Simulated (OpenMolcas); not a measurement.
**Run report: Cu³⁺, multiconfigurational calculation**

Cu³⁺, among 6 point charges of −2.2 e at 2.18 Å, octahedron (Oh), whose field is part of the energies. Computed at this level: state-averaged SS-CASPT2, IPEA shift 0.25, imaginary shift 0.1 hartree, closed shells 3s 3p correlated, active space 8 electrons in the shell 3d, basis ANO-RCC-VDZP, DKH2 scalar Hamiltonian, spin-orbit coupling by RASSI with atomic mean-field integrals (OpenMolcas).

### Output (extracts)
```
--- CASPT2 ---
Orbital specifications:
      -----------------------

      Symmetry species                           1   2
                                                ag  au
      Frozen orbitals                            2   3
      Inactive orbitals                          1   3
      Active orbitals                            5   0
      Secondary orbitals                         7  13
      Deleted orbitals                           0   0
      Number of basis functions                 15  19
Type of calculation                        SS-CASPT2
      Fock operator                              state-specific
      IPEA shift                                 0.25
      Real shift                                 0.00
      Imaginary shift                            0.10
      The input orbitals will be transformed to quasi-canonical
Reference energy:       -1660.5365436181
      E2 (Non-variational):      -0.4161691417
      Shift correction:          -0.0000770684
      E2 (Variational):          -0.4162462101
      Total energy:           -1660.9527898282
      Residual norm:              0.0000008690
      Reference weight:           0.95040
      Contributions to the CASPT2 correlation energy
      Active & Virtual Only:         -0.2016599818
      One Inactive Excited:          -0.1654043463
      Two Inactive Excited:          -0.0491048136
Reference energy:       -1660.5271176163
      E2 (Non-variational):      -0.4145233595
      Shift correction:          -0.0000762418
      E2 (Variational):          -0.4145996013
      Total energy:           -1660.9417172176
      Residual norm:              0.0000000367
      Reference weight:           0.95074
      Contributions to the CASPT2 correlation energy
      Active & Virtual Only:         -0.2004658119
      One Inactive Excited:          -0.1649709937
      Two Inactive Excited:          -0.0490865538
::    CASPT2 Root  1     Total energy:  -1660.95278983
::    CASPT2 Root  2     Total energy:  -1660.94171722
::    CASPT2 Root  3     Total energy:  -1660.94202399
::    CASPT2 Root  4     Total energy:  -1660.94195593
::    CASPT2 Root  5     Total energy:  -1660.93611362
::    CASPT2 Root  6     Total energy:  -1660.93391165
::    CASPT2 Root  7     Total energy:  -1660.93397471
::    CASPT2 Root  8     Total energy:  -1660.85379081
::    CASPT2 Root  9     Total energy:  -1660.85386193
::    CASPT2 Root 10     Total energy:  -1660.85433023
--- CASPT2 ---
Orbital specifications:
      -----------------------

      Symmetry species                           1   2
                                                ag  au
      Frozen orbitals                            2   3
      Inactive orbitals                          1   3
      Active orbitals                            5   0
      Secondary orbitals                         7  13
      Deleted orbitals                           0   0
      Number of basis functions                 15  19
Type of calculation                        SS-CASPT2
      Fock operator                              state-specific
      IPEA shift                                 0.25
      Real shift                                 0.00
      Imaginary shift                            0.10
      The input orbitals will be transformed to quasi-canonical
Reference energy:       -1660.4466396865
      E2 (Non-variational):      -0.4321273943
      Shift correction:          -0.0000832441
      E2 (Variational):          -0.4322106384
      Total energy:           -1660.8788503249
      Residual norm:              0.0000000387
      Reference weight:           0.94752
      Contributions to the CASPT2 correlation energy
      Active & Virtual Only:         -0.2076014354
      One Inactive Excited:          -0.1674834567
      Two Inactive Excited:          -0.0570425023
Reference energy:       -1660.4466396865
      E2 (Non-variational):      -0.4321095362
      Shift correction:          -0.0000832320
      E2 (Variational):          -0.4321927682
      Total energy:           -1660.8788324547
      Residual norm:              0.0000000385
      Reference weight:           0.94753
      Contributions to the CASPT2 correlation energy
      Active & Virtual Only:         -0.2075877153
      One Inactive Excited:          -0.1674792985
      Two Inactive Excited:          -0.0570425224
::    CASPT2 Root  1     Total energy:  -1660.87885032
::    CASPT2 Root  2     Total energy:  -1660.87883245
::    CASPT2 Root  3     Total energy:  -1660.87240659
::    CASPT2 Root  4     Total energy:  -1660.87248523
::    CASPT2 Root  5     Total energy:  -1660.87237656
::    CASPT2 Root  6     Total energy:  -1660.82722648
::    CASPT2 Root  7     Total energy:  -1660.82068838
::    CASPT2 Root  8     Total energy:  -1660.82075748
::    CASPT2 Root  9     Total energy:  -1660.82076670
::    CASPT2 Root 10     Total energy:  -1660.82052486
::    CASPT2 Root 11     Total energy:  -1660.82047688
::    CASPT2 Root 12     Total energy:  -1660.81824640
::    CASPT2 Root 13     Total energy:  -1660.81826181
::    CASPT2 Root 14     Total energy:  -1660.81825643
::    CASPT2 Root 15     Total energy:  -1660.66528563
```

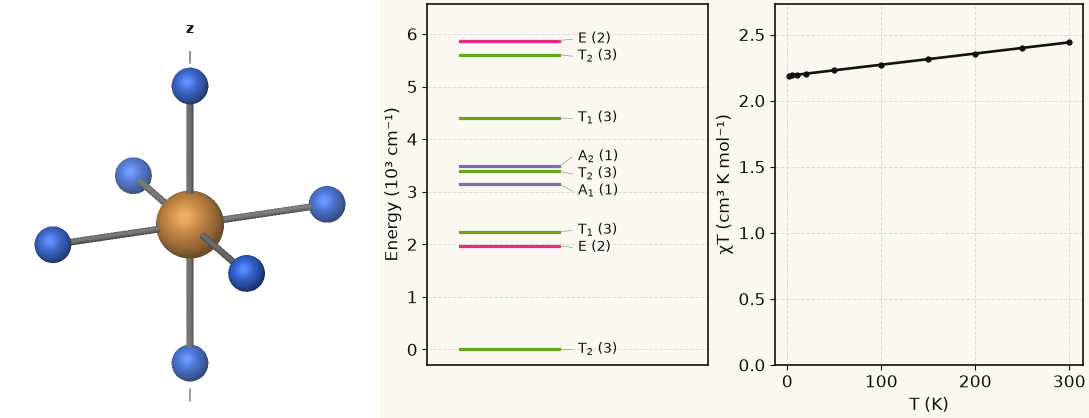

**Figure 1.** Cu³⁺ (3d⁸) among 6 point charges of −2.2 e at 2.18 Å, arranged as: octahedron (Oh), with its levels and susceptibility. Labels give the representation in O, Td, D4 or D3 as the site allows (double group for half-integer spin) where it could be assigned and, in brackets, the degeneracy; spin-free states, where drawn, share the zero of the spin-orbit levels. Powder susceptibility by Van Vleck's formula. The ground level is T₂, 3-fold degenerate, 100 % from states of spin multiplicity 3. The next level lies at 1,970 cm⁻¹ (E). χT is 2.19 cm³ K mol⁻¹ at 2 K and 2.44 at 300 K, an effective moment of 4.42 μB.

### Input file
```
&GATEWAY
Coord
1

Cu 0.0 0.0 0.0
Basis=ANO-RCC-VDZP
Group=XYZ
NoMove
AngMom=0.0 0.0 0.0
AMFI
XField
3 Angstrom 0
2.180000 0.000000 0.000000 -2.200000
0.000000 2.180000 0.000000 -2.200000
0.000000 0.000000 2.180000 -2.200000
&SEWARD
&RASSCF
FileOrb=start.orb
Symmetry=1
Spin=3
nActEl=8 0 0
Inactive=3 6
Ras2=5 0
CIRoot=10 10 1
SDav=10
CIMx=300
Iter=120 100
PrWF=0.3
OrbListing=Nothing
MaxOrb=0
>>> COPY $Project.JobIph JOB001
&RASSCF
FileOrb=start.orb
Symmetry=1
Spin=1
nActEl=8 0 0
Inactive=3 6
Ras2=5 0
CIRoot=15 15 1
SDav=15
CIMx=300
Iter=120 100
PrWF=0.3
OrbListing=Nothing
MaxOrb=0
>>> COPY $Project.JobIph JOB002
&RASSI
NrOfJobIphs=2 10 15
1 2 3 4 5 6 7 8 9 10
1 2 3 4 5 6 7 8 9 10 11 12 13 14 15
IphNames
JOB001
JOB002
EJob
SpinOrbit
DIPRint=1.0
SOCoupling=1000.0
Subsets=2
Property=9
'ANGMOM' 1 'ANGMOM' 2 'ANGMOM' 3 'MLTPL  1' 1 'MLTPL  1' 2 'MLTPL  1' 3
'AMFI' 1 'AMFI' 2 'AMFI' 3
SOProperty=3
'ANGMOM' 1 'ANGMOM' 2 'ANGMOM' 3
>>> COPY JOB001 $Project.JobIph
&CASPT2
Multistate=10 1 2 3 4 5 6 7 8 9 10
NoMult
Frozen=2 3
IPEA=0.25
Imaginary=0.1
MaxIter=60
WThr=0.0 0.3 0.05
PrWF=0.5
NoMix
>>> COPY JOB002 $Project.JobIph
&CASPT2
Multistate=15 1 2 3 4 5 6 7 8 9 10 11 12 13 14 15
NoMult
Frozen=2 3
IPEA=0.25
Imaginary=0.1
MaxIter=60
WThr=0.0 0.3 0.05
PrWF=0.5
NoMix
```

The file start.orb holds starting orbitals from an earlier step. A driver script formed the levels outside the program, from RASSI's spin-orbit matrix and the CASPT2 energies (for multi-state variants, the effective Hamiltonian), averaged over the components of each term or state. The log and the time are those of the CASPT2 step.

Launched with:
```bash
OMP_NUM_THREADS=1 MOLCAS_MEM=1689 MOLCAS_PROJECT=a pymolcas a.inp > a.log  # once for each step of the input, in one work folder
```

### Key numbers

| quantity | value |
| --- | --- |
| outcome | converged; degenerate states are split by up to 483 cm⁻¹ |
| energy of the lowest spin-free term | −1660.95279 hartree |
| energy of the lowest spin-orbit level | −1660.95562 hartree |
| CASPT2 correlation energy | −0.4162 hartree |
| largest spread among components of a term | 483.3 cm⁻¹ |
| lowest reference weight | 0.943 |
| hardware | 1 CPU thread, shared host |
| wall time | 1.9 s |

### Remarks

The components of ³T1, which symmetry makes degenerate, are split by 483 cm⁻¹ in CASPT2, and those of 2 more by over 50 cm⁻¹. This is an artefact; the levels of such states rest on averages and are uncertain by about as much. Caveats: point charges lack covalency, field too small at true ligand charges.
